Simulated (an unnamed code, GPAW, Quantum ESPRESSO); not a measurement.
# Simulated XPS, UPS and emission spectra of ZnCu2SnS4, part 6 of 8

Aim: the valence spectrum of ZnCu2SnS4 from He I to hard X-rays, and which orbitals make each feature. Spin–orbit coupling is left out of the bands throughout.

unnamed code, Quantum ESPRESSO 7.5 and GPAW 26.7.0; DFT, LDA, plane-wave PAW, default files, scalar-relativistic (the session's first sound run).

So far, gap on the k-mesh (eV): step 2 (the base run, LDA) 0.182; step 3 (with a Hubbard U, LDA+U) 0.791; step 4 (with PBEsol) 0.229; step 5 (Quantum ESPRESSO: self-consistent run) 0.181.

### Step 8. Quantum ESPRESSO: bands

Level of this step: DFT, LDA, plane waves, ultrasoft GBRV pseudopotentials, scalar-relativistic (Quantum ESPRESSO).

The bands are solved at chosen points on the fixed potential.

Contents of bands.in:

```
&control
  calculation = 'bands'
  prefix = 'pes'
  outdir = './tmp'
  pseudo_dir = './pp'
  verbosity = 'high'
/
&system
  ibrav = 0
  nat = 8
  ntyp = 4
  ecutwfc = 40.0
  ecutrho = 200.0
  occupations = 'smearing'
  nbnd = 68
  smearing = 'fd'
  degauss = 0.00147
/
&electrons
  conv_thr = 8e-09
  mixing_beta = 0.5
  electron_maxstep = 120
  diago_full_acc = .true.
/
ATOMIC_SPECIES
Sn 118.7100 sn_lda_v1.4.uspp.F.UPF
Zn 65.3800 zn_lda_v1.uspp.F.UPF
Cu 63.5460 cu_lda_v1.2.uspp.F.UPF
S 32.0600 s_lda_v1.4.uspp.F.UPF
CELL_PARAMETERS angstrom
 -2.717100000 2.717100000 5.424800000
 2.717100000 -2.717100000 5.424800000
 2.717100000 2.717100000 -5.424800000
ATOMIC_POSITIONS crystal
Sn 0.500000000 0.500000000 0.000000000
Zn 0.250000000 0.750000000 0.500000000
Cu 0.750000000 0.250000000 0.500000000
Cu 0.000000000 0.000000000 0.000000000
S 0.627990000 0.628390000 0.512800000
S 0.884810000 0.372010000 0.000400000
S 0.115590000 0.115190000 0.487200000
S 0.371610000 0.884410000 0.999600000
K_POINTS crystal
94
 0.00000000 0.00000000 0.00000000 1
 0.00000000 0.00000000 0.05000000 1
 0.00000000 0.00000000 0.10000000 1
 0.00000000 0.00000000 0.15000000 1
 0.00000000 0.00000000 0.20000000 1
 0.00000000 0.00000000 0.25000000 1
 ! [... 86 more points ...]
 0.50000000 0.50000000 -0.46254340 1
 0.50000000 0.50000000 -0.50000000 1
```

Started as:

```
OMP_NUM_THREADS=1 mpirun -n 4 pw.x -nk 4 -in bands.in > bands.out
```

Log:

```text
[banner, memory and clock lines left out]
Program PWSCF v.7.5 starts

          URL

     Atomic positions and unit cell read from directory:
     ./tmp/pes.save/

     Message from routine setup:
     using ibrav=0 with symmetry is DISCOURAGED, use correct ibrav instead

     G-vector sticks info

     bravais-lattice index     =            0
     lattice parameter (alat)  =      12.5626  a.u.
     unit-cell volume          =    1081.0644 (a.u.)^3
     number of atoms/cell      =            8
     number of atomic types    =            4
     number of electrons       =        96.00
     number of Kohn-Sham states=           68
     kinetic-energy cutoff     =      40.0000  Ry
     charge density cutoff     =     200.0000  Ry
     Exchange-correlation=  SLA  PZ   NOGX NOGC
                           (   1   1   0   0   0   0   0)

     celldm(1)=  12.562589  celldm(2)=   0.000000  celldm(3)=   0.000000
     celldm(4)=   0.000000  celldm(5)=   0.000000  celldm(6)=   0.000000

     crystal axes: (cart. coord. in units of alat)
               a(1) = (  -0.408719   0.408719   0.816025 )
               a(2) = (   0.408719  -0.408719   0.816025 )
               a(3) = (   0.408719   0.408719  -0.816025 )

     reciprocal axes: (cart. coord. in units 2 pi/alat)
               b(1) = (  0.000000  1.223333  0.612726 )
               b(2) = (  1.223333  0.000000  0.612726 )
               b(3) = (  1.223333  1.223333  0.000000 )

     PseudoPot. # 1 for Sn read from file:
     ./pp/sn_lda_v1.4.uspp.F.UPF
     Pseudo is Ultrasoft + core correction, Zval = 14.0
     Generated by new atomic code, or converted to UPF format
     Using radial grid of  891 points,  6 beta functions with:
                l(1) =   0
                l(2) =   0
                l(3) =   1
                l(4) =   1
                l(5) =   2
                l(6) =   2
     Q(r) pseudized with  8 coefficients,  rinner =    1.350   1.350   1.350
                                                       1.350   1.350

     PseudoPot. # 2 for Zn read from file:
     ./pp/zn_lda_v1.uspp.F.UPF
     Pseudo is Ultrasoft, Zval = 20.0
     Generated by new atomic code, or converted to UPF format
     Using radial grid of  943 points,  6 beta functions with:
                l(1) =   0
                l(2) =   0
                l(3) =   1
                l(4) =   1
                l(5) =   2
                l(6) =   2
     Q(r) pseudized with  8 coefficients,  rinner =    1.100   1.100   1.100
                                                       1.100   1.100

     PseudoPot. # 3 for Cu read from file:
     ./pp/cu_lda_v1.2.uspp.F.UPF
     Pseudo is Ultrasoft + core correction, Zval = 19.0
     Generated by new atomic code, or converted to UPF format
     Using radial grid of  867 points,  6 beta functions with:
                l(1) =   0
                l(2) =   0
                l(3) =   1
                l(4) =   1
                l(5) =   2
                l(6) =   2
     Q(r) pseudized with  8 coefficients,  rinner =    1.150   1.150   1.150
                                                       1.150   1.150

     PseudoPot. # 4 for S  read from file:
     ./pp/s_lda_v1.4.uspp.F.UPF
     Pseudo is Ultrasoft + core correction, Zval =  6.0
     Generated by new atomic code, or converted to UPF format
     Using radial grid of  907 points,  6 beta functions with:
                l(1) =   0
                l(2) =   0
                l(3) =   1
                l(4) =   1
                l(5) =   2
                l(6) =   2
     Q(r) pseudized with  8 coefficients,  rinner =    1.300   1.300   1.300
                                                       1.300   1.300

     atomic species   valence    mass     pseudopotential
     Sn               14.00   118.71000     Sn( 1.00)
     Zn               20.00    65.38000     Zn( 1.00)
     Cu               19.00    63.54600     Cu( 1.00)
     S                 6.00    32.06000     S ( 1.00)

      4 Sym. Ops. (no inversion) found

                                    s                        frac. trans.

      isym =  1     identity

 cryst.   s( 1) = (     1          0          0      )
                  (     0          1          0      )
                  (     0          0          1      )

 cart.    s( 1) = (  1.0000000 -0.0000000 -0.0000000 )
                  ( -0.0000000  1.0000000  0.0000000 )
                  ( -0.0000000 -0.0000000  1.0000000 )

      isym =  2     180 deg rotation - cart. axis [0,0,1]

 cryst.   s( 2) = (     0          1          0      )
                  (     1          0          0      )
                  (    -1         -1         -1      )

 cart.    s( 2) = ( -1.0000000  0.0000000 -0.0000000 )
                  (  0.0000000 -1.0000000  0.0000000 )
                  (  0.0000000  0.0000000  1.0000000 )

      isym =  3     inv.  90 deg rotation - cart. axis [0,0,-1]

 cryst.   s( 3) = (    -1         -1         -1      )
                  (     0          0          1      )
                  (     1          0          0      )

 cart.    s( 3) = ( -0.0000000 -1.0000000  0.0000000 )
                  (  1.0000000  0.0000000 -0.0000000 )
                  ( -0.0000000  0.0000000 -1.0000000 )

      isym =  4     inv.  90 deg rotation - cart. axis [0,0,1]

 cryst.   s( 4) = (     0          0          1      )
                  (    -1         -1         -1      )
                  (     0          1          0      )

 cart.    s( 4) = (  0.0000000  1.0000000  0.0000000 )
                  ( -1.0000000 -0.0000000 -0.0000000 )
                  (  0.0000000 -0.0000000 -1.0000000 )

   Cartesian axes

     site n.     atom                  positions (alat units)
         1        Sn     tau(   1) = (   0.0000000   0.0000000   0.8160250  )
         2        Zn     tau(   2) = (   0.4087195   0.0000000   0.4080125  )
         3        Cu     tau(   3) = (   0.0000000   0.4087195   0.4080125  )
         4        Cu     tau(   4) = (   0.0000000   0.0000000   0.0000000  )
         5        S      tau(   5) = (   0.2097548   0.2094279   0.6067799  )
         6        S      tau(   6) = (  -0.2094279   0.2097548   1.0252701  )
         7        S      tau(   7) = (   0.1989646   0.1992916  -0.2092451  )
         8        S      tau(   8) = (   0.6181474   0.1989646   0.2092451  )

   Crystallographic axes

     site n.     atom                  positions (cryst. coord.)
         1        Sn     tau(   1) = (  0.5000000  0.5000000  0.0000000  )
         2        Zn     tau(   2) = (  0.2500000  0.7500000  0.5000000  )
         3        Cu     tau(   3) = (  0.7500000  0.2500000  0.5000000  )
         4        Cu     tau(   4) = (  0.0000000  0.0000000  0.0000000  )
[...]
Starting wfcs are   64 randomized atomic wfcs +    4 random wfcs

     Band Structure Calculation
     Davidson diagonalization with overlap

     Computing kpt #:     1  of    24 on this pool

     Computing kpt #:     2  of    24 on this pool

     Computing kpt #:     3  of    24 on this pool

     Computing kpt #:     4  of    24 on this pool

     Computing kpt #:     5  of    24 on this pool

     Computing kpt #:     6  of    24 on this pool

     Computing kpt #:     7  of    24 on this pool

     Computing kpt #:     8  of    24 on this pool

     Computing kpt #:     9  of    24 on this pool

     Computing kpt #:    10  of    24 on this pool

     Computing kpt #:    11  of    24 on this pool

     Computing kpt #:    12  of    24 on this pool

     Computing kpt #:    13  of    24 on this pool

     Computing kpt #:    14  of    24 on this pool

     Computing kpt #:    15  of    24 on this pool

     Computing kpt #:    16  of    24 on this pool

     Computing kpt #:    17  of    24 on this pool

     Computing kpt #:    18  of    24 on this pool

     Computing kpt #:    19  of    24 on this pool
     c_bands:  1 eigenvalues not converged

     Computing kpt #:    20  of    24 on this pool

     Computing kpt #:    21  of    24 on this pool

     Computing kpt #:    22  of    24 on this pool

     Computing kpt #:    23  of    24 on this pool

     Computing kpt #:    24  of    24 on this pool

     ethr =  8.33E-12,  avg # of iterations = 76.6

     End of band structure calculation

          k = 0.0000 0.0000 0.0000 (  4589 PWs)   bands (ev):

  -117.3088-102.9167-102.8860 -71.9459 -71.9459 -71.9323 -60.8236 -60.7581
   -60.7581 -60.7574 -60.7574 -60.7306 -14.2796 -14.2760 -14.2760 -14.1845
   -14.1774  -6.6396  -5.0564  -5.0430  -5.0430  -0.3014   0.6231   0.6938
     0.6938   0.6978   0.7919   2.1624   2.8782   2.9412   3.3541   3.3541
     3.4224   4.1763   4.1763   4.6561   4.6561   4.6664   5.7654   5.8051
     6.0087   6.2498   6.2727   6.2727   6.4207   7.7827   7.7827   7.8602
     8.0414   9.7941  10.6594  11.5919  11.5919  12.6572  12.6700  12.9804
    12.9804  13.3474  14.6119  14.6119  14.6680  14.8405  17.3506  18.3316
    18.3860  18.4268  18.4268  18.4641

          k = 0.0612 0.0612 0.0000 (  4637 PWs)   bands (ev):

  -117.3088-102.9167-102.8860 -71.9459 -71.9459 -71.9323 -60.8236 -60.7581
   -60.7581 -60.7574 -60.7574 -60.7306 -14.2797 -14.2760 -14.2760 -14.1845
   -14.1774  -6.6261  -5.0566  -5.0558  -5.0508  -0.2915   0.6243   0.6887
     0.6907   0.7032   0.7937   2.1528   2.8368   2.9283   3.2906   3.3750
     3.5472   4.1553   4.1801   4.6229   4.6586   4.6877   5.7754   5.8137
     6.0132   6.1934   6.2588   6.3279   6.4382   7.5533   7.7770   7.8283
     8.2748   9.8653  10.7098  11.5723  11.5894  12.5647  12.7217  12.9692
    13.0685  13.3447  14.3626  14.4135  15.0221  15.1086  17.2357  18.0967
    18.2211  18.2752  18.3040  18.4494

          k = 0.1223 0.1223 0.0000 (  4647 PWs)   bands (ev):

  -117.3088-102.9167-102.8860 -71.9459 -71.9459 -71.9323 -60.8236 -60.7581
   -60.7581 -60.7574 -60.7574 -60.7306 -14.2798 -14.2761 -14.2760 -14.1844
   -14.1774  -6.5860  -5.0951  -5.0735  -5.0546  -0.2658   0.6276   0.6794
[...]
17.8083  17.9365  18.1205  18.3317

          k = 0.1835 0.1835 0.0000 (  4639 PWs)   bands (ev):

  -117.3088-102.9167-102.8860 -71.9459 -71.9459 -71.9323 -60.8236 -60.7581
[...]
17.3522  17.5384  17.7607  17.9851

          k = 0.2447 0.2447 0.0000 (  4629 PWs)   bands (ev):

  -117.3088-102.9167-102.8860 -71.9459 -71.9459 -71.9324 -60.8236 -60.7581
[...]
16.9131  17.1296  17.5524  17.6381

          k = 0.3058 0.3058 0.0000 (  4611 PWs)   bands (ev):

  -117.3088-102.9167-102.8860 -71.9459 -71.9459 -71.9324 -60.8236 -60.7581
[...]
16.8020  16.9518  17.3885  17.8099

          k = 0.3670 0.3670 0.0000 (  4619 PWs)   bands (ev):

  -117.3088-102.9167-102.8860 -71.9459 -71.9459 -71.9324 -60.8236 -60.7581
[...]
16.6603  16.9482  17.6534  18.2267

          k = 0.4282 0.4282 0.0000 (  4610 PWs)   bands (ev):

  -117.3088-102.9167-102.8860 -71.9459 -71.9459 -71.9324 -60.8236 -60.7581
[...]
16.6020  17.2185  18.0153  18.1067

          k = 0.4893 0.4893 0.0000 (  4620 PWs)   bands (ev):

  -117.3088-102.9167-102.8860 -71.9459 -71.9459 -71.9324 -60.8236 -60.7581
[...]
16.6315  17.6252  17.8176  18.4129

          k = 0.5505 0.5505 0.0000 (  4630 PWs)   bands (ev):

  -117.3088-102.9167-102.8860 -71.9459 -71.9459 -71.9324 -60.8236 -60.7581
[...]
16.7512  17.2687  18.4354  18.5618

          k = 0.6117 0.6117 0.0000 (  4642 PWs)   bands (ev):

  -117.3088-102.9167-102.8860 -71.9459 -71.9459 -71.9324 -60.8236 -60.7581
[...]
16.9484  16.9886  18.4282  18.6409

          k = 0.6117 0.6117 0.0306 (  4634 PWs)   bands (ev):

  -117.3088-102.9167-102.8860 -71.9459 -71.9459 -71.9324 -60.8236 -60.7581
[...]
16.9622  17.0058  18.4277  18.6382

          k = 0.6117 0.6117 0.0613 (  4630 PWs)   bands (ev):

  -117.3088-102.9167-102.8860 -71.9459 -71.9459 -71.9324 -60.8236 -60.7581
[...]
17.0024  17.0560  18.4276  18.6321

          k = 0.6117 0.6117 0.0919 (  4636 PWs)   bands (ev):

  -117.3088-102.9167-102.8860 -71.9459 -71.9459 -71.9324 -60.8236 -60.7581
[...]
17.0658  17.1356  18.4321  18.6284

          k = 0.6117 0.6117 0.1225 (  4618 PWs)   bands (ev):

  -117.3088-102.9167-102.8860 -71.9459 -71.9459 -71.9324 -60.8236 -60.7581
[...]
17.1484  17.2401  18.4469  18.6334

          k = 0.6117 0.6117 0.1532 (  4626 PWs)   bands (ev):

  -117.3088-102.9167-102.8860 -71.9459 -71.9459 -71.9324 -60.8236 -60.7581
[...]
17.2458  17.3646  18.4777  18.6305

[...]
k = 0.0612 0.0000 0.0306 (  4625 PWs)   bands (ev):

  -117.3088-102.9167-102.8860 -71.9459 -71.9459 -71.9323 -60.8236 -60.7581
[...]
18.2578  18.3314  18.3882  18.4315

          k = 0.0000 0.0000 0.0000 (  4589 PWs)   bands (ev):

  -117.3088-102.9167-102.8860 -71.9459 -71.9459 -71.9323 -60.8236 -60.7581
[...]
18.3860  18.4268  18.4268  18.4641

          k = 0.0000 0.0000 0.0613 (  4641 PWs)   bands (ev):

  -117.3088-102.9167-102.8860 -71.9459 -71.9459 -71.9323 -60.8236 -60.7581
[...]
18.3397  18.3397  18.3923  18.4644

          k = 0.0000 0.0000 0.1225 (  4649 PWs)   bands (ev):

  -117.3088-102.9167-102.8860 -71.9459 -71.9459 -71.9323 -60.8236 -60.7581
[...]
18.1154  18.1154  18.3686  18.4718

          k = 0.0000 0.0000 0.1838 (  4649 PWs)   bands (ev):

  -117.3088-102.9167-102.8860 -71.9459 -71.9459 -71.9323 -60.8236 -60.7581
[...]
17.8224  17.8224  18.3406  18.4959

          k = 0.0000 0.0000 0.2451 (  4633 PWs)   bands (ev):

  -117.3088-102.9167-102.8860 -71.9459 -71.9459 -71.9324 -60.8236 -60.7581
[...]
17.5234  17.5234  18.3045  18.5340

          k = 0.0000 0.0000 0.3064 (  4625 PWs)   bands (ev):

  -117.3088-102.9167-102.8860 -71.9459 -71.9459 -71.9324 -60.8236 -60.7581
[...]
13.4030  13.4030  15.9066  16.1639  16.1660  16.1660  16.3606  16.7925
    17.3116  17.3116  18.2543  18.5844

          k = 0.0000 0.0000 0.3676 (  4633 PWs)   bands (ev):

  -117.3088-102.9167-102.8860 -71.9459 -71.9459 -71.9324 -60.8236 -60.7581
   -60.7581 -60.7574 -60.7574 -60.7306 -14.2798 -14.2758 -14.2758 -14.1845
   -14.1774  -6.4041  -5.4306  -5.0531  -5.0531  -0.3348   0.6345   0.6655
     0.6655   0.7407   0.9448   1.9580   2.8911   3.3873   3.5849   3.5849
     3.7735   4.1957   4.1957   4.3891   4.6604   4.6604   5.6630   5.9397
     6.0205   6.1065   6.4509   6.5092   6.5092   7.0260   7.3076   7.3076
     9.2053  10.0450  10.3500  10.3500  10.8539  11.5160  11.9559  12.3446
    13.6228  13.6228  15.8908  16.1965  16.2559  16.2559  16.4794  16.6563
    17.3844  17.3844  18.1881  18.6448

[... further rows ...]
```

This step gave:

| Property | Result |
| --- | --- |
| gap on the path | 0.1812 eV |
| least direct gap on the path | 0.1812 eV |
| valence top on path | 1.00e-4 eV |

Electronic bands along the path, in eV, zero at the valence-band maximum; v1 is the highest filled band, c1 the lowest empty one:

| point | v4 | v3 | v2 | v1 | c1 | c2 | c3 | c4 |
| --- | --- | --- | --- | --- | --- | --- | --- | --- |
| Γ | -1.44 | -0.08 | -0.08 | 0.00 | 0.18 | 1.93 | 2.80 | 3.73 |
| X | -0.80 | -0.68 | -0.50 | -0.42 | 0.75 | 2.19 | 3.07 | 4.10 |
| P | -0.78 | -0.76 | -0.59 | -0.55 | 1.02 | 2.77 | 2.94 | 3.36 |
| N | -1.17 | -1.10 | -1.04 | -0.51 | 1.72 | 3.09 | 3.22 | 4.19 |
| Γ | -1.44 | -0.08 | -0.08 | 0.00 | 0.18 | 1.93 | 2.80 | 3.73 |
| M | -1.15 | -1.09 | -0.85 | -0.85 | 1.46 | 1.97 | 1.97 | 2.35 |
| S | -1.31 | -1.09 | -0.68 | -0.55 | 1.64 | 2.39 | 3.07 | 3.81 |
| jump to S0 | -1.31 | -1.09 | -0.68 | -0.55 | 1.64 | 2.39 | 3.07 | 3.81 |
| Γ | -1.44 | -0.08 | -0.08 | 0.00 | 0.18 | 1.93 | 2.80 | 3.73 |
| jump to X | -0.80 | -0.68 | -0.50 | -0.42 | 0.75 | 2.19 | 3.07 | 4.10 |
| R | -0.83 | -0.73 | -0.66 | -0.60 | 0.98 | 2.40 | 3.50 | 3.84 |
| jump to G | -0.83 | -0.73 | -0.66 | -0.60 | 0.98 | 2.40 | 3.50 | 3.84 |
| M | -1.15 | -1.09 | -0.85 | -0.85 | 1.46 | 1.97 | 1.97 | 2.35 |

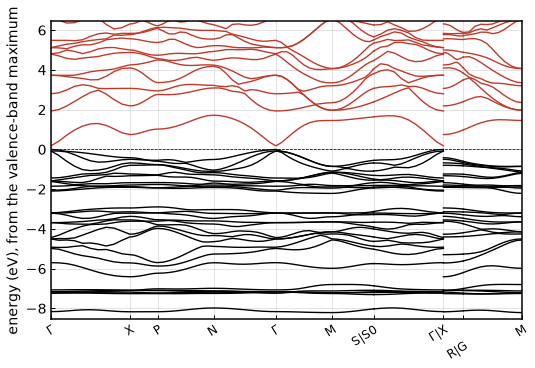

Electronic bands along the path; lines of filled and empty bands in two colours.

On this path the gap is direct, 0.18 eV, with the valence top at Γ and the conduction bottom at Γ.

[end of part 6 of 8]

[Logs are printed without paths, hosts, clocks, repeated set-up lines and the standing remarks that a program may print on its own settings, such as how far it seeks lower states.]

[Hosts, paths, dates, database ids (printed as entryN), source tags and the programs' standing remarks are cut or masked in the printed files.]

[Maps of the electrostatic potential energy from the unnamed code leave out the sawtooth potential of an applied field or a dipole correction, so their vacuum need not be flat; work functions include it.]

[Peak lists hold at most the 14 tallest peaks of each spectrum; further lines can be left out.]
